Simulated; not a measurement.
# BH₃F (doublet): wB97M-V, B2PLYP, RPA-PBE over a scan of the distance B1–H4 along a hydrogen transfer, cc-pVDZ

Aim: run BH₃F (doublet) with these functionals over a scan of the distance B1–H4 along a hydrogen transfer, and hold them against the top wave-function level at the same points.

Method: cc-pVDZ, all electrons in the functionals, frozen cores in the correlation of double hybrids and RPA; program: unnamed code, Gaussian basis.

Plan: wB97M-V, B2PLYP, RPA-PBE, at 1.110 Å; 1.194 Å; 1.278 Å; 1.363 Å; 1.448 Å; 1.533 Å; 1.617 Å; 1.702 Å; 1.787 Å.

16 further runs of the same task are left out: 9 for a known fault of the program, 1 for a mislabelled method, 5 that didn't finish, 1 set aside as unsound or not needed.

### Step 1. The system

The geometry derives from fragments relaxed apart (PBE0/def2-TZVP) and kept rigid, so it is no stationary point. A hydrogen atom is moved between rigid fragments.

5 atoms, charge 0, spin multiplicity 2.

Atoms are counted from 1 here; the program's logs count them from 0.

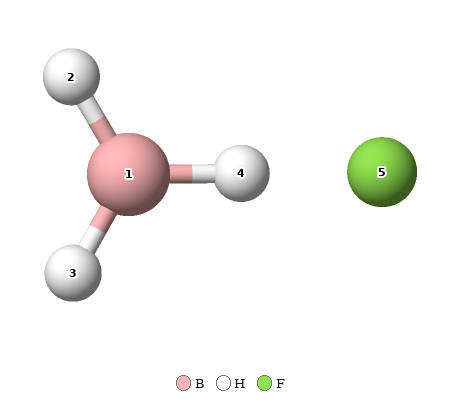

The geometry (boron pink, hydrogen white, fluorine green); atoms are numbered from 1 in the order of the file.

No dispersion term is added; wB97M-V holds VV10 nonlocal correlation.

The geometry shown and the zero of energy belong to the point 1.194 Å. The yardstick, UCCSDT(Q), and other wave-function levels (R restricted, U unrestricted, valence and pair active spaces) come from earlier runs.

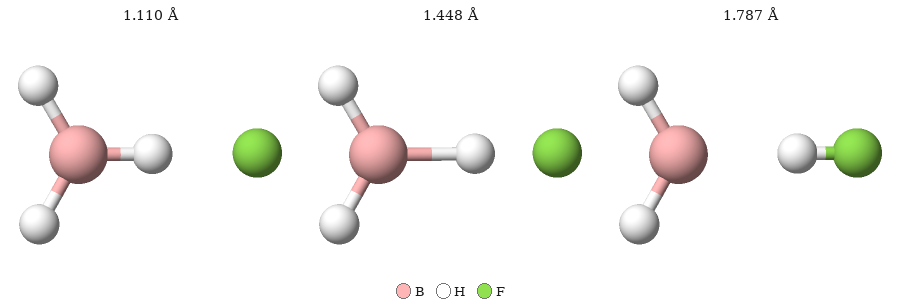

Three points of the scan; sticks are drawn by distance.

### Step 2. wB97M-V, 1.110 Å

Input file in.yaml:

```yaml
crystal:
  periodic: [false, false, false]
  atoms:
    - {symbol: B, position_ang: [-1.552226, 0.000000, 0.000000]}
    - {symbol: H, position_ang: [-2.148959, 1.033571, 0.000000]}
    - {symbol: H, position_ang: [-2.148959, -1.033571, 0.000000]}
    - {symbol: H, position_ang: [-0.442226, 0.000000, 0.000000]}
    - {symbol: F, position_ang: [1.134774, 0.000000, 0.000000]}
basis:
  gaussian: {orbitals: cc-pVDZ}
magnetization: {spin_polarized: true, initial_magnetization: 1}
hamiltonian: {xc: {name: wB97M-V}}
output: {forces: true, orbitals: {seedname: orbitals}}
```

Launch:

```bash
$ dft run in.yaml --threads 1 --pin off --events-out ev --progress --plain --max-ram 2393MiB
```

What it wrote:

```text
Functional definition: wB97M-V
  name "wB97M-V"
  cite "Mardirossian & Head-Gordon, J. Chem. Phys. 144, 214110 (2016) doi:10.1063/1.4952647"
  cite "Becke, J. Chem. Phys. 107, 8554 (1997) doi:10.1063/1.475007"
  cite "Vydrov & Van Voorhis, J. Chem. Phys. 133, 244103 (2010) doi:10.1063/1.3521275"
  # Of w^i u^j: cxij and so on, Table III.
  parameter omega = 0.3/bohr
  parameter cx = 0.15
  parameter cx01 = 1.007
  parameter cx10 = 0.259
  parameter css00 = 0.443
  parameter css04 = -1.437
  parameter css10 = -4.535
  parameter css20 = -3.390
  parameter css43 = 4.278
  parameter cos00 = 1.000
  parameter cos10 = 1.358
  parameter cos20 = 2.924
  parameter cos21 = -8.812
  parameter cos60 = -1.390
  parameter cos61 = 9.142
  parameter b = 6.0
  parameter c = 0.01
  gx(w, u) = 1 - cx + cx01*u + cx10*w
  gss(w, u) = css00 + css04*u^4 + css10*w + css20*w^2 + css43*w^4*u^3
  gos(w, u) = cos00 + cos10*w + (cos20 + cos21*u)*w^2 + (cos60 + cos61*u)*w^6
  exchange = spin_sum(e_x_unif_sr(omega)*gx(b97_w, b97_u_x)) + cx*exact_x_sr(omega) + exact_x_lr(omega)
  correlation = spin_sum(e_c_pw_mod_same_spin*gss(b97_w, b97_u_same))
      + integral(e_c_pw_mod_opposite_spin*gos(b97_w_opposite, b97_u_opposite)) + vv10(b, c)
386 factors; integrals over basis functions are off by at most 1.1e-3 eV
128 factors; integrals over basis functions are off by at most 1.8e-5 eV
mean field evaluation 1: about -3433.4877 eV, gradient 2.0e1 eV
mean field evaluation 2: about -3433.4708 eV, gradient 2.8e1 eV
mean field evaluation 4: about -3435.9968 eV, gradient 1.0e0 eV
mean field evaluation 8: about -3436.0735 eV, gradient 2.1e-2 eV
mean field evaluation 16: about -3436.0736 eV, gradient 5.3e-5 eV
mean field -3436.07355144 eV, -126.2733739610 hartree, gradient 2.5e-5 eV, S^2 0.752947; 2 other end points of the search recorded, 0 dependent functions left out
the calculation of the forces begins
reference -3436.07357977 eV, -126.2733750021 hartree; 9, 8 occupied and 34, 35 virtual orbitals, 386 factors
Total energy: -3436.07357977 eV, -126.2733750021 hartree
Atom 0 at    -1.552226     0.000000     0.000000 Å, force    -3.505605     0.000000     0.000000 eV/Å
Atom 1 at    -2.148959     1.033571     0.000000 Å, force     0.077211     0.178319     0.000000 eV/Å
Atom 2 at    -2.148959    -1.033571     0.000000 Å, force     0.077211    -0.178319     0.000000 eV/Å
Atom 3 at    -0.442226     0.000000     0.000000 Å, force     3.547618     0.000000    -0.000000 eV/Å
Atom 4 at     1.134774     0.000000     0.000000 Å, force    -0.196434     0.000000    -0.000000 eV/Å
Dipole moment:    -0.246355     0.000000    -0.000000 e Å
```

Wall time 1.7 s (1 thread of AMD EPYC 9R45, shared host).

From the report: ⟨S²⟩ of the determinant 0.753 (pure doublet: 0.75).

### Step 3. wB97M-V, 1.194 Å

Input file in.yaml:

```yaml
crystal:
  periodic: [false, false, false]
  atoms:
    - {symbol: B, position_ang: [-1.554788, 0.000000, 0.000000]}
    - {symbol: H, position_ang: [-2.151522, 1.033571, 0.000000]}
    - {symbol: H, position_ang: [-2.151522, -1.033571, 0.000000]}
    - {symbol: H, position_ang: [-0.361323, 0.000000, 0.000000]}
    - {symbol: F, position_ang: [1.132212, 0.000000, 0.000000]}
basis:
  gaussian: {orbitals: cc-pVDZ}
magnetization: {spin_polarized: true, initial_magnetization: 1}
hamiltonian: {xc: {name: wB97M-V}}
output: {orbitals: {seedname: orbitals}}
```

Launched as before.

What it wrote, cut to the lines that bear on the results:

```text
Functional definition: wB97M-V
  name "wB97M-V"
  cite "Mardirossian & Head-Gordon, J. Chem. Phys. 144, 214110 (2016) doi:10.1063/1.4952647"
  cite "Becke, J. Chem. Phys. 107, 8554 (1997) doi:10.1063/1.475007"
  cite "Vydrov & Van Voorhis, J. Chem. Phys. 133, 244103 (2010) doi:10.1063/1.3521275"
  # Of w^i u^j: cxij and so on, Table III.
[...]
  gx(w, u) = 1 - cx + cx01*u + cx10*w
[...]
386 factors; integrals over basis functions are off by at most 1.2e-3 eV
128 factors; integrals over basis functions are off by at most 1.8e-5 eV
[...]
mean field -3436.27592411 eV, -126.2808110196 hartree, gradient 5.9e-5 eV, S^2 0.754022; 1 other end points of the search recorded, 0 dependent functions left out
reference -3436.27595252 eV, -126.2808120638 hartree; 9, 8 occupied and 34, 35 virtual orbitals, 386 factors
Total energy: -3436.27595252 eV, -126.2808120638 hartree
```

Wall time 1.4 s (1 thread of AMD EPYC 9R45, shared host).

From the report: ⟨S²⟩ of the determinant 0.754 (pure doublet: 0.75).

### Step 4. wB97M-V, 1.278 Å

Input file in.yaml:

```yaml
crystal:
  periodic: [false, false, false]
  atoms:
    - {symbol: B, position_ang: [-1.557383, 0.000000, 0.000000]}
    - {symbol: H, position_ang: [-2.154117, 1.033571, 0.000000]}
    - {symbol: H, position_ang: [-2.154117, -1.033571, 0.000000]}
    - {symbol: H, position_ang: [-0.279383, 0.000000, 0.000000]}
    - {symbol: F, position_ang: [1.129617, 0.000000, 0.000000]}
basis:
  gaussian: {orbitals: cc-pVDZ}
magnetization: {spin_polarized: true, initial_magnetization: 1}
hamiltonian: {xc: {name: wB97M-V}}
output: {orbitals: {seedname: orbitals}}
```

Launched as before.

What it wrote, cut to the lines that bear on the results:

```text
Functional definition: wB97M-V
  name "wB97M-V"
  cite "Mardirossian & Head-Gordon, J. Chem. Phys. 144, 214110 (2016) doi:10.1063/1.4952647"
  cite "Becke, J. Chem. Phys. 107, 8554 (1997) doi:10.1063/1.475007"
  cite "Vydrov & Van Voorhis, J. Chem. Phys. 133, 244103 (2010) doi:10.1063/1.3521275"
  # Of w^i u^j: cxij and so on, Table III.
[...]
  gx(w, u) = 1 - cx + cx01*u + cx10*w
[...]
386 factors; integrals over basis functions are off by at most 1.2e-3 eV
128 factors; integrals over basis functions are off by at most 1.8e-5 eV
[...]
mean field -3436.35884526 eV, -126.2838583157 hartree, gradient 6.5e-5 eV, S^2 0.755383; 1 other end points of the search recorded, 0 dependent functions left out
reference -3436.35887377 eV, -126.2838593635 hartree; 9, 8 occupied and 34, 35 virtual orbitals, 386 factors
Total energy: -3436.35887377 eV, -126.2838593635 hartree
```

It took 1.3 s on 1 thread of AMD EPYC 9R45, shared host.

From the report: ⟨S²⟩ of the determinant 0.755 (pure doublet: 0.75).

From 1.194 Å: -0.083 eV.

### Step 5. wB97M-V, 1.363 Å

Input file in.yaml:

```yaml
crystal:
  periodic: [false, false, false]
  atoms:
    - {symbol: B, position_ang: [-1.559993, 0.000000, 0.000000]}
    - {symbol: H, position_ang: [-2.156726, 1.033571, 0.000000]}
    - {symbol: H, position_ang: [-2.156726, -1.033571, 0.000000]}
    - {symbol: H, position_ang: [-0.196993, 0.000000, 0.000000]}
    - {symbol: F, position_ang: [1.127007, 0.000000, 0.000000]}
basis:
  gaussian: {orbitals: cc-pVDZ}
magnetization: {spin_polarized: true, initial_magnetization: 1}
hamiltonian: {xc: {name: wB97M-V}}
output: {forces: true, orbitals: {seedname: orbitals}}
```

Same command.

What it wrote:

```text
Functional definition: wB97M-V
  name "wB97M-V"
  cite "Mardirossian & Head-Gordon, J. Chem. Phys. 144, 214110 (2016) doi:10.1063/1.4952647"
  cite "Becke, J. Chem. Phys. 107, 8554 (1997) doi:10.1063/1.475007"
  cite "Vydrov & Van Voorhis, J. Chem. Phys. 133, 244103 (2010) doi:10.1063/1.3521275"
  # Of w^i u^j: cxij and so on, Table III.
  parameter omega = 0.3/bohr
  parameter cx = 0.15
  parameter cx01 = 1.007
  parameter cx10 = 0.259
  parameter css00 = 0.443
  parameter css04 = -1.437
  parameter css10 = -4.535
  parameter css20 = -3.390
  parameter css43 = 4.278
  parameter cos00 = 1.000
  parameter cos10 = 1.358
  parameter cos20 = 2.924
  parameter cos21 = -8.812
  parameter cos60 = -1.390
  parameter cos61 = 9.142
  parameter b = 6.0
  parameter c = 0.01
  gx(w, u) = 1 - cx + cx01*u + cx10*w
  gss(w, u) = css00 + css04*u^4 + css10*w + css20*w^2 + css43*w^4*u^3
  gos(w, u) = cos00 + cos10*w + (cos20 + cos21*u)*w^2 + (cos60 + cos61*u)*w^6
  exchange = spin_sum(e_x_unif_sr(omega)*gx(b97_w, b97_u_x)) + cx*exact_x_sr(omega) + exact_x_lr(omega)
  correlation = spin_sum(e_c_pw_mod_same_spin*gss(b97_w, b97_u_same))
      + integral(e_c_pw_mod_opposite_spin*gos(b97_w_opposite, b97_u_opposite)) + vv10(b, c)
386 factors; integrals over basis functions are off by at most 1.2e-3 eV
128 factors; integrals over basis functions are off by at most 1.8e-5 eV
mean field evaluation 1: about -3434.1325 eV, gradient 2.2e1 eV
mean field evaluation 2: about -3433.3766 eV, gradient 3.1e1 eV
mean field evaluation 4: about -3436.3437 eV, gradient 9.5e-1 eV
mean field evaluation 8: about -3436.4081 eV, gradient 2.4e-2 eV
mean field evaluation 16: about -3436.4081 eV, gradient 7.5e-5 eV
mean field -3436.40813643 eV, -126.2856697326 hartree, gradient 7.5e-5 eV, S^2 0.756459; 0 other end points of the search recorded, 0 dependent functions left out
the calculation of the forces begins
reference -3436.40816504 eV, -126.2856707841 hartree; 9, 8 occupied and 34, 35 virtual orbitals, 386 factors
Total energy: -3436.40816504 eV, -126.2856707841 hartree
Atom 0 at    -1.559993     0.000000     0.000000 Å, force     0.098354     0.000000     0.000000 eV/Å
Atom 1 at    -2.156726     1.033571     0.000000 Å, force     0.319699     0.284071    -0.000000 eV/Å
Atom 2 at    -2.156726    -1.033571     0.000000 Å, force     0.319699    -0.284071     0.000000 eV/Å
Atom 3 at    -0.196993     0.000000     0.000000 Å, force     0.677992    -0.000000    -0.000000 eV/Å
Atom 4 at     1.127007     0.000000     0.000000 Å, force    -1.415743     0.000000    -0.000000 eV/Å
Dipole moment:    -0.532217    -0.000000    -0.000000 e Å
```

It took 1.5 s on 1 thread of AMD EPYC 9R45, shared host.

From the report: ⟨S²⟩ of the determinant 0.756 (pure doublet: 0.75).

From 1.194 Å: -0.132 eV.

### Step 6. wB97M-V, 1.448 Å

Input file in.yaml:

```yaml
crystal:
  periodic: [false, false, false]
  atoms:
    - {symbol: B, position_ang: [-1.562602, 0.000000, 0.000000]}
    - {symbol: H, position_ang: [-2.159335, 1.033571, 0.000000]}
    - {symbol: H, position_ang: [-2.159335, -1.033571, 0.000000]}
    - {symbol: H, position_ang: [-0.114602, 0.000000, 0.000000]}
    - {symbol: F, position_ang: [1.124398, 0.000000, 0.000000]}
basis:
  gaussian: {orbitals: cc-pVDZ}
magnetization: {spin_polarized: true, initial_magnetization: 1}
hamiltonian: {xc: {name: wB97M-V}}
output: {orbitals: {seedname: orbitals}}
```

Launched as before.

What it wrote, cut to the lines that bear on the results:

```text
Functional definition: wB97M-V
  name "wB97M-V"
  cite "Mardirossian & Head-Gordon, J. Chem. Phys. 144, 214110 (2016) doi:10.1063/1.4952647"
  cite "Becke, J. Chem. Phys. 107, 8554 (1997) doi:10.1063/1.475007"
  cite "Vydrov & Van Voorhis, J. Chem. Phys. 133, 244103 (2010) doi:10.1063/1.3521275"
  # Of w^i u^j: cxij and so on, Table III.
[...]
  gx(w, u) = 1 - cx + cx01*u + cx10*w
[...]
386 factors; integrals over basis functions are off by at most 1.2e-3 eV
128 factors; integrals over basis functions are off by at most 1.8e-5 eV
[...]
mean field -3436.49332875 eV, -126.2888004927 hartree, gradient 4.3e-5 eV, S^2 0.756277; 0 other end points of the search recorded, 0 dependent functions left out
reference -3436.49335744 eV, -126.2888015472 hartree; 9, 8 occupied and 34, 35 virtual orbitals, 386 factors
Total energy: -3436.49335744 eV, -126.2888015472 hartree
```

Run time: 1.4 s. Hardware: 1 thread of AMD EPYC 9R45, shared host.

From the report: ⟨S²⟩ of the determinant 0.756 (pure doublet: 0.75).

From 1.194 Å: -0.217 eV.

### Step 7. wB97M-V, 1.533 Å

Input file in.yaml:

```yaml
crystal:
  periodic: [false, false, false]
  atoms:
    - {symbol: B, position_ang: [-1.565212, 0.000000, 0.000000]}
    - {symbol: H, position_ang: [-2.161945, 1.033571, 0.000000]}
    - {symbol: H, position_ang: [-2.161945, -1.033571, 0.000000]}
    - {symbol: H, position_ang: [-0.032212, 0.000000, 0.000000]}
    - {symbol: F, position_ang: [1.121788, 0.000000, 0.000000]}
basis:
  gaussian: {orbitals: cc-pVDZ}
magnetization: {spin_polarized: true, initial_magnetization: 1}
hamiltonian: {xc: {name: wB97M-V}}
output: {forces: true, orbitals: {seedname: orbitals}}
```

The command is unchanged.

What it wrote:

```text
Functional definition: wB97M-V
  name "wB97M-V"
  cite "Mardirossian & Head-Gordon, J. Chem. Phys. 144, 214110 (2016) doi:10.1063/1.4952647"
  cite "Becke, J. Chem. Phys. 107, 8554 (1997) doi:10.1063/1.475007"
  cite "Vydrov & Van Voorhis, J. Chem. Phys. 133, 244103 (2010) doi:10.1063/1.3521275"
  # Of w^i u^j: cxij and so on, Table III.
  parameter omega = 0.3/bohr
  parameter cx = 0.15
  parameter cx01 = 1.007
  parameter cx10 = 0.259
  parameter css00 = 0.443
  parameter css04 = -1.437
  parameter css10 = -4.535
  parameter css20 = -3.390
  parameter css43 = 4.278
  parameter cos00 = 1.000
  parameter cos10 = 1.358
  parameter cos20 = 2.924
  parameter cos21 = -8.812
  parameter cos60 = -1.390
  parameter cos61 = 9.142
  parameter b = 6.0
  parameter c = 0.01
  gx(w, u) = 1 - cx + cx01*u + cx10*w
  gss(w, u) = css00 + css04*u^4 + css10*w + css20*w^2 + css43*w^4*u^3
  gos(w, u) = cos00 + cos10*w + (cos20 + cos21*u)*w^2 + (cos60 + cos61*u)*w^6
  exchange = spin_sum(e_x_unif_sr(omega)*gx(b97_w, b97_u_x)) + cx*exact_x_sr(omega) + exact_x_lr(omega)
  correlation = spin_sum(e_c_pw_mod_same_spin*gss(b97_w, b97_u_same))
      + integral(e_c_pw_mod_opposite_spin*gos(b97_w_opposite, b97_u_opposite)) + vv10(b, c)
387 factors; integrals over basis functions are off by at most 1.6e-3 eV
128 factors; integrals over basis functions are off by at most 1.8e-5 eV
mean field evaluation 1: about -3434.7963 eV, gradient 2.1e1 eV
mean field evaluation 2: about -3434.4048 eV, gradient 2.7e1 eV
mean field evaluation 4: about -3436.6001 eV, gradient 4.5e-1 eV
mean field evaluation 8: about -3436.6497 eV, gradient 5.5e-2 eV
mean field evaluation 16: about -3436.6497 eV, gradient 3.9e-5 eV
mean field -3436.64973292 eV, -126.2945482400 hartree, gradient 3.9e-5 eV, S^2 0.754672; 0 other end points of the search recorded, 0 dependent functions left out
the calculation of the forces begins
reference -3436.64976166 eV, -126.2945492960 hartree; 9, 8 occupied and 34, 35 virtual orbitals, 387 factors
Total energy: -3436.64976166 eV, -126.2945492960 hartree
Atom 0 at    -1.565212     0.000000     0.000000 Å, force    -0.425642    -0.000000    -0.000000 eV/Å
Atom 1 at    -2.161945     1.033571     0.000000 Å, force     0.391110     0.360386    -0.000000 eV/Å
Atom 2 at    -2.161945    -1.033571     0.000000 Å, force     0.391110    -0.360386     0.000000 eV/Å
Atom 3 at    -0.032212     0.000000     0.000000 Å, force     2.231737     0.000000    -0.000000 eV/Å
Atom 4 at     1.121788     0.000000     0.000000 Å, force    -2.588315     0.000000     0.000000 eV/Å
Dipole moment:    -0.620665     0.000000    -0.000000 e Å
```

Run time: 1.6 s. Hardware: 1 thread of AMD EPYC 9R45, shared host.

From the report: ⟨S²⟩ of the determinant 0.755 (pure doublet: 0.75).

From 1.194 Å: -0.374 eV.

### Step 8. wB97M-V, 1.617 Å

Input file in.yaml:

```yaml
crystal:
  periodic: [false, false, false]
  atoms:
    - {symbol: B, position_ang: [-1.567790, 0.000000, 0.000000]}
    - {symbol: H, position_ang: [-2.164524, 1.033571, 0.000000]}
    - {symbol: H, position_ang: [-2.164524, -1.033571, 0.000000]}
    - {symbol: H, position_ang: [0.049210, 0.000000, 0.000000]}
    - {symbol: F, position_ang: [1.119210, 0.000000, 0.000000]}
basis:
  gaussian: {orbitals: cc-pVDZ}
magnetization: {spin_polarized: true, initial_magnetization: 1}
hamiltonian: {xc: {name: wB97M-V}}
output: {orbitals: {seedname: orbitals}}
```

Launched as before.

What it wrote, cut to the lines that bear on the results:

```text
Functional definition: wB97M-V
  name "wB97M-V"
  cite "Mardirossian & Head-Gordon, J. Chem. Phys. 144, 214110 (2016) doi:10.1063/1.4952647"
  cite "Becke, J. Chem. Phys. 107, 8554 (1997) doi:10.1063/1.475007"
  cite "Vydrov & Van Voorhis, J. Chem. Phys. 133, 244103 (2010) doi:10.1063/1.3521275"
  # Of w^i u^j: cxij and so on, Table III.
[...]
  gx(w, u) = 1 - cx + cx01*u + cx10*w
[...]
388 factors; integrals over basis functions are off by at most 1.7e-3 eV
128 factors; integrals over basis functions are off by at most 1.8e-5 eV
[...]
mean field -3436.85095740 eV, -126.3019431031 hartree, gradient 3.1e-5 eV, S^2 0.752845; 0 other end points of the search recorded, 0 dependent functions left out
reference -3436.85098615 eV, -126.3019441599 hartree; 9, 8 occupied and 34, 35 virtual orbitals, 388 factors
Total energy: -3436.85098615 eV, -126.3019441599 hartree
```

Run time: 1.4 s. Hardware: 1 thread of AMD EPYC 9R45, shared host.

From the report: ⟨S²⟩ of the determinant 0.753 (pure doublet: 0.75).

From 1.194 Å: -0.575 eV.

### Step 9. wB97M-V, 1.702 Å

Input file in.yaml:

```yaml
crystal:
  periodic: [false, false, false]
  atoms:
    - {symbol: B, position_ang: [-1.570400, 0.000000, 0.000000]}
    - {symbol: H, position_ang: [-2.167133, 1.033571, 0.000000]}
    - {symbol: H, position_ang: [-2.167133, -1.033571, 0.000000]}
    - {symbol: H, position_ang: [0.131600, 0.000000, 0.000000]}
    - {symbol: F, position_ang: [1.116600, 0.000000, 0.000000]}
basis:
  gaussian: {orbitals: cc-pVDZ}
magnetization: {spin_polarized: true, initial_magnetization: 1}
hamiltonian: {xc: {name: wB97M-V}}
output: {orbitals: {seedname: orbitals}}
```

Same command.

What it wrote, cut to the lines that bear on the results:

```text
Functional definition: wB97M-V
  name "wB97M-V"
  cite "Mardirossian & Head-Gordon, J. Chem. Phys. 144, 214110 (2016) doi:10.1063/1.4952647"
  cite "Becke, J. Chem. Phys. 107, 8554 (1997) doi:10.1063/1.475007"
  cite "Vydrov & Van Voorhis, J. Chem. Phys. 133, 244103 (2010) doi:10.1063/1.3521275"
  # Of w^i u^j: cxij and so on, Table III.
[...]
  gx(w, u) = 1 - cx + cx01*u + cx10*w
[...]
388 factors; integrals over basis functions are off by at most 1.7e-3 eV
128 factors; integrals over basis functions are off by at most 1.8e-5 eV
[...]
mean field -3437.01267364 eV, -126.3078860655 hartree, gradient 6.3e-5 eV, S^2 0.751653; 0 other end points of the search recorded, 0 dependent functions left out
reference -3437.01270244 eV, -126.3078871238 hartree; 9, 8 occupied and 34, 35 virtual orbitals, 388 factors
Total energy: -3437.01270244 eV, -126.3078871238 hartree
```

Run time: 1.2 s. Hardware: 1 thread of AMD EPYC 9R45, shared host.

From the report: ⟨S²⟩ of the determinant 0.752 (pure doublet: 0.75).

From 1.194 Å: -0.737 eV.

### Step 10. wB97M-V, 1.787 Å

Input file in.yaml:

```yaml
crystal:
  periodic: [false, false, false]
  atoms:
    - {symbol: B, position_ang: [-1.573009, 0.000000, 0.000000]}
    - {symbol: H, position_ang: [-2.169742, 1.033571, 0.000000]}
    - {symbol: H, position_ang: [-2.169742, -1.033571, 0.000000]}
    - {symbol: H, position_ang: [0.213991, 0.000000, 0.000000]}
    - {symbol: F, position_ang: [1.113991, 0.000000, 0.000000]}
basis:
  gaussian: {orbitals: cc-pVDZ}
magnetization: {spin_polarized: true, initial_magnetization: 1}
hamiltonian: {xc: {name: wB97M-V}}
output: {orbitals: {seedname: orbitals}}
```

Same command.

What it wrote, cut to the lines that bear on the results:

```text
Functional definition: wB97M-V
  name "wB97M-V"
  cite "Mardirossian & Head-Gordon, J. Chem. Phys. 144, 214110 (2016) doi:10.1063/1.4952647"
  cite "Becke, J. Chem. Phys. 107, 8554 (1997) doi:10.1063/1.475007"
  cite "Vydrov & Van Voorhis, J. Chem. Phys. 133, 244103 (2010) doi:10.1063/1.3521275"
  # Of w^i u^j: cxij and so on, Table III.
[...]
  gx(w, u) = 1 - cx + cx01*u + cx10*w
[...]
390 factors; integrals over basis functions are off by at most 1.2e-3 eV
128 factors; integrals over basis functions are off by at most 1.7e-5 eV
[...]
mean field -3436.97360258 eV, -126.3064502305 hartree, gradient 5.7e-5 eV, S^2 0.751099; 0 other end points of the search recorded, 0 dependent functions left out
reference -3436.97363149 eV, -126.3064512927 hartree; 9, 8 occupied and 34, 35 virtual orbitals, 390 factors
Total energy: -3436.97363149 eV, -126.3064512927 hartree
```

Run time: 1.2 s. Hardware: 1 thread of AMD EPYC 9R45, shared host.

From the report: ⟨S²⟩ of the determinant 0.751 (pure doublet: 0.75).

From 1.194 Å: -0.698 eV.

(Continued in part 2 of 3.)
